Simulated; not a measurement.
Run report: LiGeN3, single-point calculation

The run: single-point calculation of LiGeN3 (R3m, 5 atoms in the cell). Method and program: DFT PBE, scalar-relativistic, plane waves, PAW, no spin polarisation.

The structure was made by a generator, so it may or may not be a known phase. Figures and captions count atoms from 1; the log counts them from 0 in places.

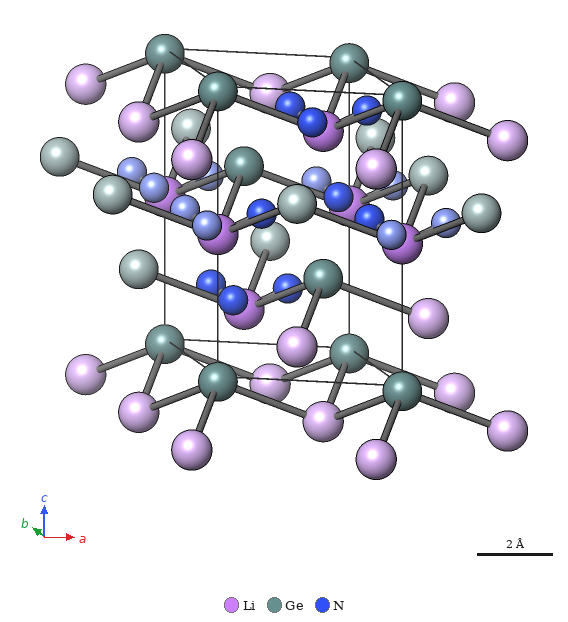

Fig. 1: The structure as given in the input (ball-and-stick view of the cell 3 times as large as that of the calculation, set on its symmetry axes, seen slightly off an axis; neighbours outside the cell are drawn fainter). An atom can appear more than once, as a periodic image.

The input:
```yaml
crystal:
  lattice:
    - [2.54304114, 1.46822549, 2.65036475]
    - [-2.54304114, 1.46822549, 2.65036475]
    - [0.0, -2.93645098, 2.65036475]
  atoms:
    - { symbol: Li, position: [0.48913601, 0.48913601, 0.48913601] }
    - { symbol: Ge, position: [0.98146302, 0.98146302, 0.98146302] }
    - { symbol: "N", position: [0.828861, 0.412752, 0.412752] }
    - { symbol: "N", position: [0.412752, 0.828861, 0.412752] }
    - { symbol: "N", position: [0.412752, 0.412752, 0.828861] }
basis:
  ecutwfc: 420
kpoints:
  mp_grid: { grid: [6, 6, 6] }
hamiltonian:
  xc: pbe
scf:
  occupations: { method: gaussian, width: 0.1 }
  lower_state_search: "off"
output:
  forces: true
  stress: true
  eigenvalues: true
```

Launched with:
```bash
dft run input.yaml --threads 1 --pin off --max-ram 2560MiB --backend cpu --events-out ev --progress --plain --runs-dir out
```

Log:
```
Engine: dft, aarch64-unknown-linux-gnu
Pseudopotentials: kind: paw
Pseudopotential: Li, paw, valence charge 3, recommended cutoff 420 eV (normal), Li.paw
Pseudopotential: Ge, paw, valence charge 14, recommended cutoff 420 eV (normal), Ge.paw
Pseudopotential: N, paw, valence charge 5, recommended cutoff 420 eV (normal), N.paw
Functional definition: PBE
  parameter kappa = 0.804
  parameter beta = 0.06672455060314922
  exchange = pbe_x(kappa = kappa, mu = beta*pi^2/3)
  correlation = pbe_c(beta = beta)
Crystal: 5 atoms, lattice volume = 59.375 Å³
Basis set: ecut = 420 eV, 1185 PW (Γ), exchange–correlation on 54×54×54 points (8 copies of the dense FFT grid, shifted against one another)
Bands: 21, of which v1, the nominal top of the filled ones, is band 16 counted from 1 (15 counted from 0)
Symmetry: 6 space group operations
Space group: R3m (ITA 160), of the structure as read, at distance tolerance 3.9e-5 Å
k-points: 32 of 216 (time reversal used)
Non-local potential: Li, projectors of the file, l = 0: 3, l = 1: 2, l = 2: 1
Non-local potential: Ge, projectors of the file, l = 0: 2, l = 1: 2, l = 2: 3, l = 3: 1
Non-local potential: N, projectors of the file, l = 0: 2, l = 1: 2, l = 2: 1
PAW form: soft (Blöchl's): semilocal exchange-correlation on the pseudo side does not see the compensation charge
PAW one-centre angular grid: Li, 110 points (default); XC on 64 Gauss nodes
PAW one-centre angular grid: Ge, 590 points (default); XC on 64 Gauss nodes
PAW one-centre angular grid: N, 110 points (default); XC on 64 Gauss nodes
Initial density: superposition of atomic densities (neutral atoms: chi_scale 0, normalization atom), corrected by the library's trained network
Initial wavefunctions: pseudopotential atomic-orbital guess
Functional: x = pbe(κ = 0.804, μ = 0.2195149727645171), c = pbe(β = 0.06672455060314922)
SCF iter   1: F=—  HF=-5633.928570 eV  |F-HF|=—  |Δ(HF+E_count)|=         —  Δρ=1.95e-2  dr2=2.74e-1  ethr=1.77e-3  ⟨swp⟩=5.8  Hψ=2874  notcnv=0
preconditioner: auto → Kerker (q_TF=auto, 2.461 Å⁻¹)  [metal: Δε(μ)=0.056 eV  Ē_g=14.489 eV  σ=0.100 eV  W_gap=0.31  n_scr=14 (ndim 8)  ℏωp=26.4 eV  f_vac=0.002  D(μ)=5.37/eV (n_scr^D=62)]
SCF iter   2: F=—  HF=-5633.880721 eV  |F-HF|=—  |Δ(HF+E_count)|=   4.78e-2  Δρ=1.06e-2  dr2=9.38e-2  ethr=8.55e-4  ⟨swp⟩=2.0  Hψ=1027  notcnv=0  defer=6
SCF iter   3: F=—  HF=-5633.862507 eV  |F-HF|=—  |Δ(HF+E_count)|=   1.82e-2  Δρ=2.56e-3  dr2=5.46e-3  ethr=2.93e-4  ⟨swp⟩=2.0  Hψ=987  notcnv=0  defer=6
SCF iter   4: F=—  HF=-5633.862434 eV  |F-HF|=—  |Δ(HF+E_count)|=   7.36e-5  Δρ=8.01e-4  dr2=4.34e-4  ethr=1.71e-5  ⟨swp⟩=2.0  Hψ=1094  notcnv=0  defer=6
SCF iter   5: F=—  HF=-5633.862223 eV  |F-HF|=—  |Δ(HF+E_count)|=   2.11e-4  Δρ=3.04e-4  dr2=5.67e-5  ethr=1.36e-6  ⟨swp⟩=2.0  Hψ=1049  notcnv=0  defer=6
SCF iter   6: F=—  HF=-5633.862131 eV  |F-HF|=—  |Δ(HF+E_count)|=   9.17e-5  Δρ=1.11e-4  dr2=1.04e-5  ethr=1.77e-7  ⟨swp⟩=2.0  Hψ=1108  notcnv=0  defer=7
SCF iter   7: F=—  HF=-5633.862136 eV  |F-HF|=—  |Δ(HF+E_count)|=   4.54e-6  Δρ=3.39e-5  dr2=1.21e-6  ethr=3.26e-8  ⟨swp⟩=2.0  Hψ=866  notcnv=0  defer=7
SCF iter   8: F=—  HF=-5633.862136 eV  |F-HF|=—  |Δ(HF+E_count)|=   2.74e-7  Δρ=1.22e-5  dr2=1.13e-7  ethr=3.78e-9  ⟨swp⟩=2.4  Hψ=925  notcnv=0  defer=7
SCF iter   9: F=-5633.862136 eV  HF=-5633.862136 eV  |F-HF|=5.29e-10  |Δ(HF+E_count)|=   4.71e-8  Δρ=3.17e-6  dr2=9.17e-9  ethr=3.13e-10  ⟨swp⟩=4.9  Hψ=2134  notcnv=0
SCF 1 converged in 9 iterations: F = -5633.862136 eV  dr2 = 9.17e-9
  greatest PAW one-centre occupation: 1.003 electrons in one spin orbital (limit 2), on the Li atom at site 0 (counted from 0), in its partial waves of l = 0
```

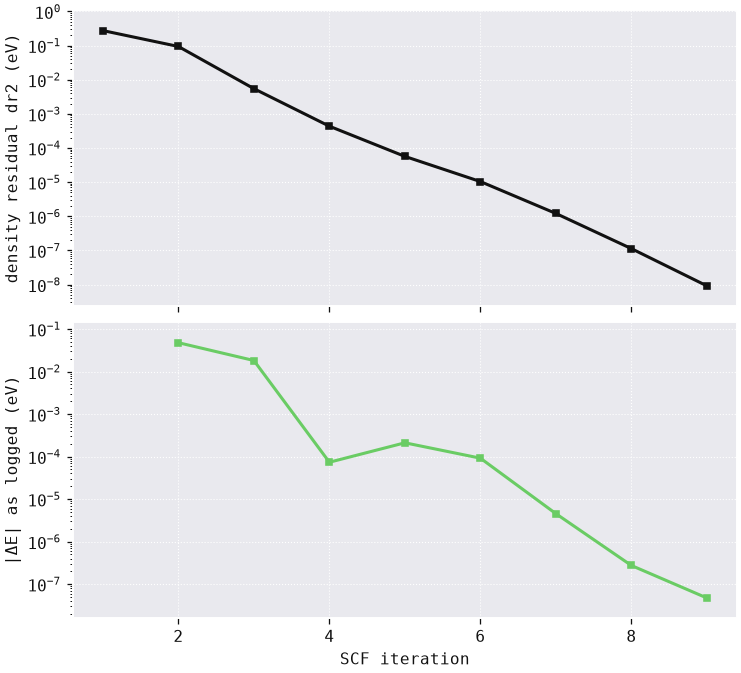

Fig. 2: Convergence of the self-consistent field: density residual dr2 and size of the energy change against the SCF iteration. The residual falls at every step.

```
SCF converged after 9 iterations
Free energy (F): -5633.862136 eV
Harris-Foulkes:  -5633.862136 eV  (|F-HF|=5.29e-10)
Internal energy: -5633.831431 eV  (E = F + TS)
E sigma→0 (E₀):  -5633.846784 eV
Entropy (-TS):   -0.030705 eV (-6.141 meV/atom)
Fermi energy:    5.470860 eV
--- Per-component energies (eV) ---
  E_band       = -279.462765
  E_kinetic    = 509.001093
  E_local      = -3124.666077  (includes V_loc(G=0)·N_el)
  E_nonlocal   = 527.944388
  E_hartree    = 1237.800227
  E_xc         = -259.751461
  E_vxc        = -297.992820  (∫ρ·V_xc dr)
  E_paw        = -2414.616002  (= ΣΔE_a)
  E_vpaw       = -369.348293  (= ΣTr[D̂ρ^β])
  E_aug_tail   = 0.000472  (compensation charges beyond the density's cutoff)
  E_ewald      = -2109.544071
  E_smearing   = -0.030705  (= −TS)
  E_closure    = 0.000000  (closes the sum)
  Σ components = -5633.862136   (vs F -5633.862136, Δ=0.00e0)
--- Forces (eV/Å), atoms counted from 1 ---
  atom   1  Li    -0.00000000     0.00000000   -15.79033088
  atom   2  Ge     0.00000000    -0.00000000     1.38981971
  atom   3  N      8.68524732     5.01442988     4.80016390
  atom   4  N     -8.68524732     5.01442988     4.80016390
  atom   5  N      0.00000000   -10.02885976     4.80016390
  max |Σ_I F_I| component: 1.95e-5 eV/Å
--- Stress (GPa, compression-positive) ---
       33.097251       0.000000       0.000000
        0.000000      33.097251       0.000000
        0.000000       0.000000      11.547061
  P = ⅓ Tr σ = 25.9139 GPa (259.139 kbar)
--- Band table (eV; the first three rows and the last of 32) ---
  k-point 0: bands = ["-38.8082", "-19.3081", "-19.3081", "-19.3022", "-19.3022", "-19.2985", "-9.0422", "-6.7077", "-6.7077", "-0.8072", "1.4630", "1.4630", "2.4286", "4.4102", "4.4102", "5.8712", "6.0056", "6.0056", "6.4426", "9.4096", "10.3850"]
  k-point 1: bands = ["-38.8080", "-19.3079", "-19.3069", "-19.3028", "-19.3021", "-19.2986", "-8.9121", "-6.8932", "-6.6928", "-0.8482", "1.2008", "1.6162", "2.9543", "4.0921", "4.3005", "5.7411", "6.0232", "6.0383", "6.3279", "9.2819", "10.4014"]
  k-point 2: bands = ["-38.8076", "-19.3077", "-19.3048", "-19.3041", "-19.3018", "-19.2990", "-8.5438", "-7.3713", "-6.6627", "-0.9722", "1.2032", "2.0018", "3.1070", "3.5421", "4.3644", "5.5862", "5.6134", "6.3100", "6.4461", "8.9375", "10.1885"]
  k-point 31: bands = ["-38.8062", "-19.3073", "-19.3073", "-19.3022", "-19.2994", "-19.2994", "-7.8310", "-7.0714", "-7.0714", "-1.7326", "0.6952", "0.6952", "1.5207", "3.2912", "5.1508", "5.1508", "6.7663", "6.7663", "6.9055", "9.6187", "11.0482"]
```

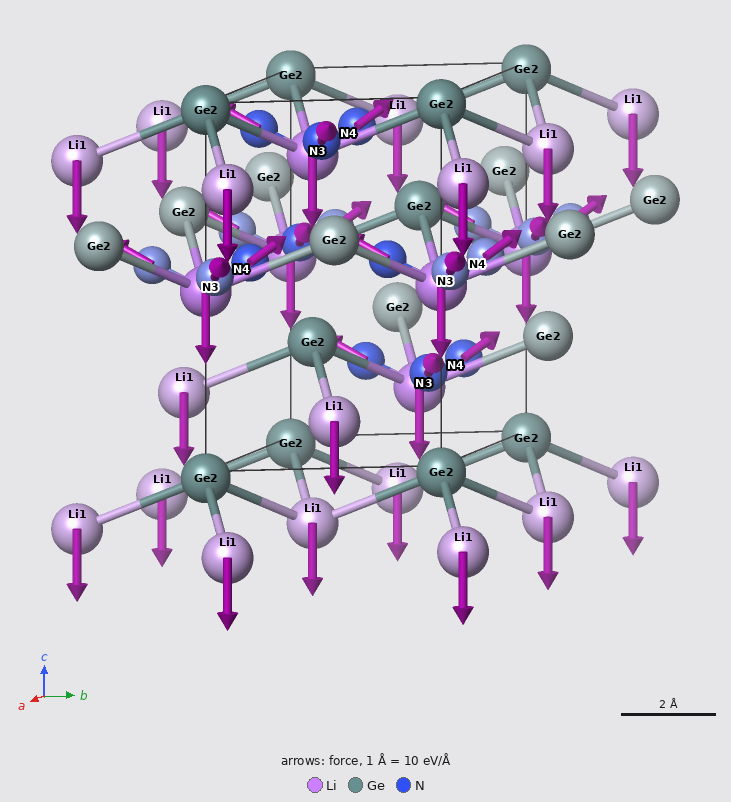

Fig. 3: Forces on the atoms as pink arrows (ball-and-stick view of the cell 3 times as large as that of the calculation, set on its symmetry axes, seen slightly off an axis; neighbours outside the cell are drawn fainter; atoms are numbered from 1 in the order of the input). The largest act on Li1 (15.79 eV/Å); all 3 N atoms (11.12 eV/Å). The geometry is not a stationary point of this energy.

Summary:

| quantity | value |
| --- | --- |
| outcome | converged |
| space group (tolerance 0.01 Å) | R3m (160) |
| electrons treated | 32 |
| free energy | −5633.8621 eV |
| Fermi energy | 5.471 eV |
| gap on the k-point mesh | none (metallic) |
| pressure | 25.91 GPa |
| largest force (length of the vector) | 15.790 eV/Å |
| hardware | 1 thread of Arm Neoverse V1, 24 GiB of memory available, shared host |
| wall time | 4.7 s |
| peak memory | 0.34 GiB |
